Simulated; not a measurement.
# CH7ClOSi2: single points with varied inputs, part 2 of 2

Gaussian basis; the settings change from run to run. The steps go on from the part before.

## (9) PBE/pcseg-2

Set apart from the defaults: multiplicity 3, D4 dispersion, high accuracy.

File in.yaml:

```yaml
crystal:
  periodic: [false, false, false]
  atoms:
    - {symbol: O, position_ang: [-2.133105, -0.025379, 1.920822]}
    - {symbol: Si, position_ang: [-1.484297, 0.174091, 0.411179]}
    - {symbol: Si, position_ang: [0.801815, -0.378788, 0.356474]}
    - {symbol: C, position_ang: [1.598579, 0.384109, -1.179907]}
    - {symbol: Cl, position_ang: [0.662140, -0.104706, -2.623773]}
    - {symbol: H, position_ang: [-2.231034, -0.920378, 2.247319]}
    - {symbol: H, position_ang: [-2.227369, -0.628924, -0.599260]}
    - {symbol: H, position_ang: [-1.642331, 1.617332, 0.098173]}
    - {symbol: H, position_ang: [1.010060, -1.852772, 0.314036]}
    - {symbol: H, position_ang: [1.508299, 0.152850, 1.558424]}
    - {symbol: H, position_ang: [1.587771, 1.473610, -1.140646]}
    - {symbol: H, position_ang: [2.626472, 0.053654, -1.328941]}
basis:
  gaussian: {orbitals: pcseg-2}
magnetization: {spin_polarized: true, initial_magnetization: 2}
hamiltonian: {xc: {name: PBE}, dispersion: d4}
accuracy: high
output: {forces: true}
```

Command:

```console
dft run in.yaml --threads 4 --pin off --events-out ev --progress --plain --max-ram 10444MiB
```

Output (excerpt; [...] marks lines left out):

```text
Functional definition: PBE
  name "PBE"
  cite "Perdew, Burke & Ernzerhof, Phys. Rev. Lett. 77, 3865 (1996) doi:10.1103/PhysRevLett.77.3865"
  parent pbe
[...]
4745 factors; integrals over basis functions are off by at most 6.4e-8 eV
[...]
mean field -31458.15502437 eV, -1156.0658740424 hartree, gradient 9.0e-8 eV, S^2 2.002661; 6 other end points of the search recorded, 0 dependent functions left out
[...]
reference -31458.15502947 eV, -1156.0658742297 hartree; 34, 32 occupied and 226, 228 virtual orbitals, 4745 factors
Total energy: -31458.45446600 eV, -1156.0768783191 hartree
Atom 0 at    -2.133105    -0.025379     1.920822 Å, force    -0.065856     1.367804     0.329860 eV/Å
Atom 1 at    -1.484297     0.174091     0.411179 Å, force    -0.478971     0.269565    -0.758863 eV/Å
Atom 2 at     0.801815    -0.378788     0.356474 Å, force     0.417856    -0.696474     0.895722 eV/Å
Atom 3 at     1.598579     0.384109    -1.179907 Å, force    -0.577145     0.559439    -0.787941 eV/Å
Atom 4 at     0.662140    -0.104706    -2.623773 Å, force     0.155235    -0.024863    -0.315653 eV/Å
Atom 5 at    -2.231034    -0.920378     2.247319 Å, force    -0.092398    -1.199244     0.304204 eV/Å
Atom 6 at    -2.227369    -0.628924    -0.599260 Å, force     0.291355    -0.502127    -0.128929 eV/Å
Atom 7 at    -1.642331     1.617332     0.098173 Å, force     0.090547     0.276331     0.368754 eV/Å
Atom 8 at     1.010060    -1.852772     0.314036 Å, force    -0.214740    -0.160740    -0.192184 eV/Å
Atom 9 at     1.508299     0.152850     1.558424 Å, force     0.038902     0.242608     0.051457 eV/Å
Atom 10 at     1.587771     1.473610    -1.140646 Å, force    -0.052806     0.265104     0.039943 eV/Å
Atom 11 at     2.626472     0.053654    -1.328941 Å, force     0.488022    -0.397403     0.193630 eV/Å
Dipole moment:     0.236372    -0.021578     0.002239 e Å
```

Wall time 24 s (4 threads, shared host); peak memory 2 GiB.

Largest force 1.409 eV/Å, dipole 1.14 D, ⟨S²⟩ 2.003.

## (10) wB97X/6-31G

in.yaml: that of step 9 with these lines changed.

```diff
@@ -16,6 +16,4 @@
 basis:
-  gaussian: {orbitals: pcseg-2}
-magnetization: {spin_polarized: true, initial_magnetization: 2}
-hamiltonian: {xc: {name: PBE}, dispersion: d4}
-accuracy: high
+  gaussian: {orbitals: 6-31G}
+hamiltonian: {xc: {name: wB97X}}
 output: {forces: true}
```

Launched as before.

Output (excerpt; [...] marks lines left out):

```text
Functional definition: wB97X
  name "wB97X"
  cite "Chai & Head-Gordon, J. Chem. Phys. 128, 084106 (2008) doi:10.1063/1.2834918"
  cite "Becke, J. Chem. Phys. 107, 8554 (1997) doi:10.1063/1.475007"
[...]
  # The coefficients of nought are those of the uniform gas.
[...]
      + exact_x_lr(omega)
[...]
      + integral(e_c_pw_opposite_spin*poly(b97_u_opposite, 1, cos1, cos2, cos3, cos4))
847 factors; integrals over basis functions are off by at most 2.8e-4 eV
340 factors; integrals over basis functions are off by at most 4.0e-6 eV
[...]
mean field -31470.61583967 eV, -1156.5238005583 hartree, gradient 2.2e-5 eV, S^2 0.000000; 0 other end points of the search recorded, 0 dependent functions left out
[...]
reference -31470.61580666 eV, -1156.5237993454 hartree; 33, 33 occupied and 38, 38 virtual orbitals, 847 factors
Total energy: -31470.61580666 eV, -1156.5237993454 hartree
[...]
Atom 2 at     0.801815    -0.378788     0.356474 Å, force    -0.219256    -0.046799     0.471086 eV/Å
Atom 3 at     1.598579     0.384109    -1.179907 Å, force     0.827059     0.549977     0.684049 eV/Å
Atom 4 at     0.662140    -0.104706    -2.623773 Å, force    -0.776030    -0.396445    -1.427595 eV/Å
Atom 5 at    -2.231034    -0.920378     2.247319 Å, force    -0.282605    -0.290537     0.656863 eV/Å
Atom 6 at    -2.227369    -0.628924    -0.599260 Å, force    -0.098714    -0.161891    -0.206397 eV/Å
Atom 7 at    -1.642331     1.617332     0.098173 Å, force     0.020123     0.183425    -0.070286 eV/Å
Atom 8 at     1.010060    -1.852772     0.314036 Å, force     0.037706    -0.219675    -0.025639 eV/Å
Atom 9 at     1.508299     0.152850     1.558424 Å, force     0.090443     0.070965     0.167867 eV/Å
Atom 10 at     1.587771     1.473610    -1.140646 Å, force     0.056110     0.017223     0.048340 eV/Å
Atom 11 at     2.626472     0.053654    -1.328941 Å, force     0.018777     0.012726     0.068843 eV/Å
Dipole moment:     0.301261    -0.199593     0.180997 e Å
```

Wall time 2.8 s (4 threads, shared host); peak memory 0.25 GiB.

Largest force 2.693 eV/Å, dipole 1.94 D.

## (11) The runs in one table

```csv
level,charge,multiplicity,geometry,functions,energy (eV),time
HSE06/def2-TZVPP,0,1,"relaxed, point charge",286,-31464.512,20 s
B3LYP5/cc-pVTZ-DK,0,1,relaxed,260,-31547.974,4 s
SPW92/6-31G,0,1,relaxed,71,-31342.212,0.75 s
B3LYP5/cc-pVTZ-DK,0,3,relaxed,260,-31542.754,15 s
B97M-V/aug-pcseg-2,1,2,relaxed,403,-31461.984,70 s
wB97M-V/def2-TZVPP,0,1,shaken,286,-31464.094,10 s
BCCD(T)/def2-mTZVP,0,3,shaken,130,-31417.646,6.8 min
PBE/pcseg-2,0,3,relaxed,260,-31458.454,24 s
wB97X/6-31G,0,1,relaxed,71,-31470.616,2.8 s
```

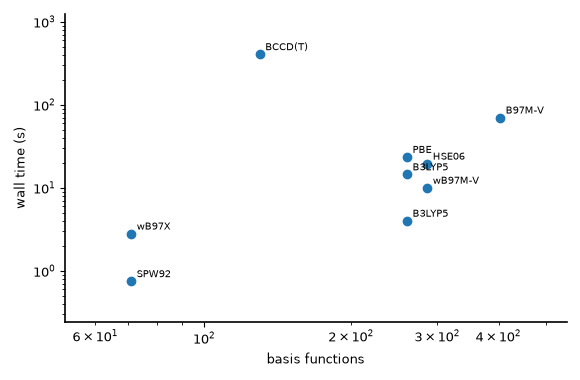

Wall time against the number of basis functions (shared host).

## (12) Outcome

What follows sums up all 2 parts.

```
                                         quantity                        value
                                             runs                            9
                                         quickest          SPW92/6-31G, 0.75 s
                                          slowest  BCCD(T)/def2-mTZVP, 6.8 min
spread of total energies, same state and geometry                     205.8 eV
                  dipole, same state and geometry               1.54 to 1.94 D
```

**Reading.** BCCD(T)/def2-mTZVP took 541 times as long as SPW92/6-31G. The jobs differ in tasks and options as well as level. Total energies at one charge and spin differ by 206 eV between levels, so only differences within one level mean anything. Some of these runs are scalar-relativistic and others not, which shifts the totals of all-electron atoms past neon by eV; core potentials, where a basis has them, take the core out of the total altogether. At the PBE0-D4/def2-TZVP geometry and in the same state, runs without warnings or point charges leave forces up to 2.69 eV/Å (wB97X/6-31G), against 39.4 eV/Å where the atoms were moved. At that geometry and state the dipole changes by 26 % between the lowest and highest value.
